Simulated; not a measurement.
# CuF2 (P2_1/c): SCF with some post-processing in Python

A script is to give an SCF with some post-processing; the system is CuF2 (P2_1/c).

Computed with an electronic-structure code through its Python package. Level of theory: DFT LDA, plane waves, PAW.

## Step 1: Starting point

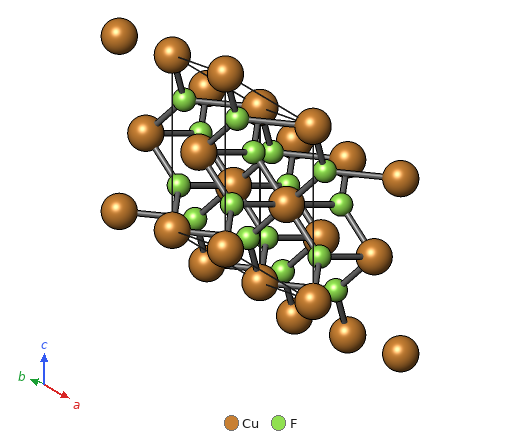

The starting structure, viewed slightly off an axis; copper orange, fluorine green. 2×2×1 cells are drawn. Atoms on cell faces are repeated.

The script holds or builds the structure itself.

## Step 2: Script

Contents of survey_cuf2.py:

```python
"""One SCF of CuF2 and its post-processing."""

from dataclasses import dataclass
from pathlib import Path
import itertools
import sys

import dft
import matplotlib.pyplot as plt
import numpy as np


@dataclass(frozen=True)
class Settings:
    k_spacing: float = 0.25
    filling: str = "Fermi-Dirac"


opts = Settings()


def main() -> None:
    cuf2 = (
        dft.Lattice.of((3.32, 0.0, 0.0), (0.0, 4.54, 0.0), (-2.786868, 0.0, 4.558933))
        .atom("Cu", (0.0, 0.0, 0.0))
        .atom("Cu", (0.0, 0.5, 0.5))
        .atom("F", (0.256, 0.3, 0.3))
        .atom("F", (0.744, 0.8, 0.2))
        .atom("F", (0.744, 0.7, 0.7))
        .atom("F", (0.256, 0.2, 0.8))
    )

    calculation = (
        cuf2.calculation()
        .functional(dft.Functional.LDA)
        .pseudopotentials("paw")
        .basis(38 * dft.Ry)
        .kpoints(spacing=opts.k_spacing)
        .occupations(opts.filling)
        .density()
        .potential()
        .output_files(volumetric_format=["xsf", "npy"])
        .bader_charges()
        .density_of_states(energy_step=0.05)
        .cutoff_correction(756)
    )
    try:
        out = calculation.run(threads=1, backend="cpu")
    except dft.NonConvergedError as error:
        sys.exit(f"no convergence: {error}")
    except dft.RefusalError as error:
        sys.exit(f"input refused: {error}")
    rep = out.report

    energy = rep["free_energy_ev"]
    print("CuF2: {:.6f} eV = {:.6f} Ry = {:.6f} Ha".format(energy, energy / 13.605693, energy / 27.211386))
    print("Fermi level {:.4f} eV, {} k-points, {} symmetry operations".format(rep["fermi_energy_ev"], rep["n_kpoints"], rep["n_symmetry_ops"]))

    folder = Path(out.write_results("volumes"))
    print(sorted(path.name for path in folder.iterdir()))
    head = (folder / "rho.xsf").read_text().split("BEGIN_BLOCK")[0]
    print(head)

    charges = out.bader_charges()
    for atom in charges.atoms:
        print(f"Bader charge {atom.symbol:2s} {atom.partial_charge_e:+.3f} e")

    dos = out.density_of_states()
    energy = np.asarray(dos.energies_ev) - dos.fermi_ev
    states, count = np.asarray(dos.spin_summed_g_bin_mean_per_ev), np.asarray(dos.spin_summed_integrated)
    g_fermi = float(np.interp(0.0, energy, states))
    print(f"g(E_F) = {g_fermi:.3f} states/eV per cell")
    # Sommerfeld coefficient of bare band electrons: pi^2 k_B^2 g / 3
    gamma = np.pi ** 2 / 3 * 8.617333e-5 ** 2 * g_fermi * 96485.33e3 / len(out.lattice.sites)
    print(f"bare Sommerfeld coefficient {gamma:.2f} mJ/(mol of atoms K^2)")
    for low, high in ((-10, -6), (-6, -3), (-3, 0), (0, 3)):
        print(f"states between {low} and {high} eV: {np.interp(high, energy, count) - np.interp(low, energy, count):.3f}")

    # estimate of what a larger basis would gain, without a second SCF
    estimate = rep.get("cutoff_correction")
    if estimate:
        print("towards {} eV the energy would change by {:.2f} meV/atom".format(estimate["reference_ecutwfc_ev"], 1000 * estimate["energy_ev"] / len(out.lattice.sites)))

    field = sum(channel.density_e_per_ang3 for channel in out.density().channels[:2])
    fig, ax = plt.subplots(figsize=(4, 3.4))
    shown = ax.imshow(np.log10(np.clip(field[:, :, 0].T, 1e-3, None)), origin="lower", extent=(0, 1, 0, 1))
    fig.colorbar(shown, label="log10 density (e/A^3)")
    ax.set(xlabel="fraction of grid vector 1", ylabel="fraction of grid vector 2")
    fig.savefig("density_plane.png", dpi=100)
    print(f"plane through the origin: {field[:, :, 0].min():.4f} to {field[:, :, 0].max():.4f} e/A^3")

    # valence electrons inside a sphere about each atom
    rho = out.density()
    total = sum(channel.density_e_per_ang3 for channel in rho.channels[:2])
    grid_cell = np.asarray(rho.fft_grid_basis) @ out.lattice.cell_ang
    mesh = np.stack(np.meshgrid(*[np.arange(n) / n for n in rho.dims], indexing="ij"), axis=-1)
    for site in out.lattice.sites:
        offset = mesh - site.position_ang @ np.linalg.inv(grid_cell)
        offset -= offset.round()
        distance = np.min([np.linalg.norm((offset + shift) @ grid_cell, axis=-1) for shift in itertools.product((-1, 0, 1), repeat=3)], axis=0)
        inside = [total[distance < radius].sum() * rho.cell_volume_ang3 / total.size for radius in (0.8, 1.0, 1.2)]
        print(site.symbol, "electrons within 0.8, 1.0, 1.2 A:", np.round(inside, 2))


if __name__ == "__main__":
    main()
```

## Step 3: The calls as engine input

The engine receives this input:

```yaml
crystal:
  lattice:
    - [3.32, 0.0, 0.0]
    - [0.0, 4.54, 0.0]
    - [-2.786868, 0.0, 4.558933]
  atoms:
    - { symbol: Cu, position: [0.0, 0.0, 0.0] }
    - { symbol: Cu, position: [0.0, 0.5, 0.5] }
    - { symbol: F, position: [0.256, 0.3, 0.3] }
    - { symbol: F, position: [0.744, 0.8, 0.2] }
    - { symbol: F, position: [0.744, 0.7, 0.7] }
    - { symbol: F, position: [0.256, 0.2, 0.8] }
basis:
  ecutwfc: 517.016338673772
kpoints:
  mp_grid:
    kspacing: 0.25
hamiltonian:
  xc: lda
  pseudopotentials:
    kind: paw
scf:
  occupations:
    method: fermi_dirac
output:
  write_density: true
  write_potential: true
  volumetric_format: [xsf, npy]
  bader: true
  dos:
    de: 0.05
  cutoff_correction: 756.0
```

## Step 4: The run

Command:

```console
$ python survey_cuf2.py
```

Standard output:

```text
CuF2: -16283.975323 eV = -1196.850122 Ry = -598.425061 Ha
Fermi level 5.8429 eV, 112 k-points, 4 symmetry operations
['bader_charges.tsv', 'dos.tsv', 'fields.json', 'rho.npy', 'rho.xsf', 'rho_z.tsv', 'v_es.npy', 'v_es.xsf', 'v_tot.npy', 'v_tot.xsf', 'v_z.tsv']
CRYSTAL
PRIMVEC
    3.320000    0.000000    0.000000
    0.000000    4.540000    0.000000
   -2.786868    0.000000    4.558933
PRIMCOORD
    6    1
   29    0.000000    0.000000    0.000000
   29   -1.393434    2.270000    2.279466
    9    0.013860    1.362000    1.367680
    9    1.912706    3.632000    0.911787
    9    0.519272    3.178000    3.191253
    9   -1.379574    0.908000    3.647146

Bader charge Cu +1.279 e
Bader charge Cu +1.279 e
Bader charge F  -0.639 e
Bader charge F  -0.639 e
Bader charge F  -0.639 e
Bader charge F  -0.639 e
g(E_F) = 4.311 states/eV per cell
bare Sommerfeld coefficient 1.69 mJ/(mol of atoms K^2)
states between -10 and -6 eV: 4.196
states between -6 and -3 eV: 19.472
states between -3 and 0 eV: 18.410
states between 0 and 3 eV: 1.922
towards 756.0 eV the energy would change by -0.86 meV/atom
plane through the origin: 0.0187 to 70.1990 e/A^3
Cu electrons within 0.8, 1.0, 1.2 A: [15.85 16.94 17.85]
Cu electrons within 0.8, 1.0, 1.2 A: [15.85 16.94 17.85]
F electrons within 0.8, 1.0, 1.2 A: [5.96 6.83 7.51]
F electrons within 0.8, 1.0, 1.2 A: [5.96 6.83 7.51]
F electrons within 0.8, 1.0, 1.2 A: [5.96 6.83 7.51]
F electrons within 0.8, 1.0, 1.2 A: [5.96 6.83 7.51]
```

Wall time 54 s (1 thread of Intel Xeon 6975P-C (Granite Rapids), shared host); peak memory 0.66 GiB.

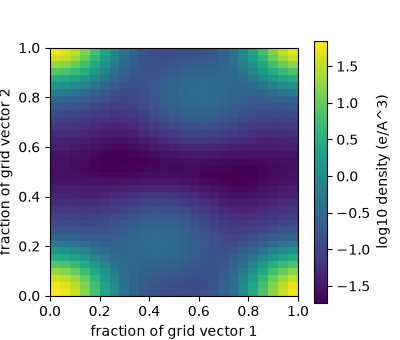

The script's own figure, density_plane.png.

Lines on the test bed's own set-up are left out of the output.

## Step 5: Size and end state of the run

From the engine's report, whether the script printed it or not:

```
                                                                  item         value
                                                     SCF cycles in all             9
                                                       k-points solved           112
                                                           plane waves          1815
                                                                 bands            40
                                                     valence electrons            66
                                                      free energy (eV)  -16283.97532
                                                      Fermi level (eV)         5.843
lowest empty less highest filled level on the mesh, by band count (eV)        -0.636
```

## Step 6: Fields in real space

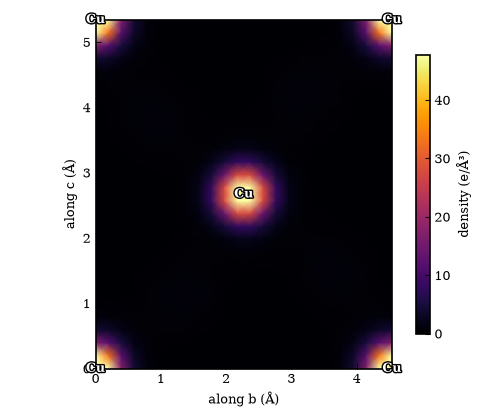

Density in a lattice plane of the grid's cell (edges 4.54 and 5.34 Å, at 0.000 of the third edge), which holds Cu. Only atoms in the plane are labelled; the density scale stops at 47.78 e/Å³. It is the smooth density of the valence electrons, not physical close to the nuclei.

## Step 7: Results

| quantity | value |
| --- | --- |
| free energy | -16283.9753 eV (-2713.9959 eV/atom) |
| gap on the mesh | none |
| Bader charges | Cu +1.28, F -0.64 e |

What this shows: The mesh shows no gap. Bader charges of up to 1.3 e point to polar bonding. Reading the output:
- No spin polarisation was allowed.
- For a metal this k-point mesh is coarse: on a finer one energies can move by several to tens of meV an atom and pressures by half a GPa or more, differences at one mesh by less.
- Only differences from the Fermi energy are physical; the zero of the scale is a convention.
- Without a Hubbard U or exact exchange, semilocal functionals often make such 3d compounds metallic or too weakly gapped.
- Grid values close to the nuclei reflect the PAW or pseudopotential construction, not the all-electron fields.
- The density of states is complete only as far up as bands were computed.
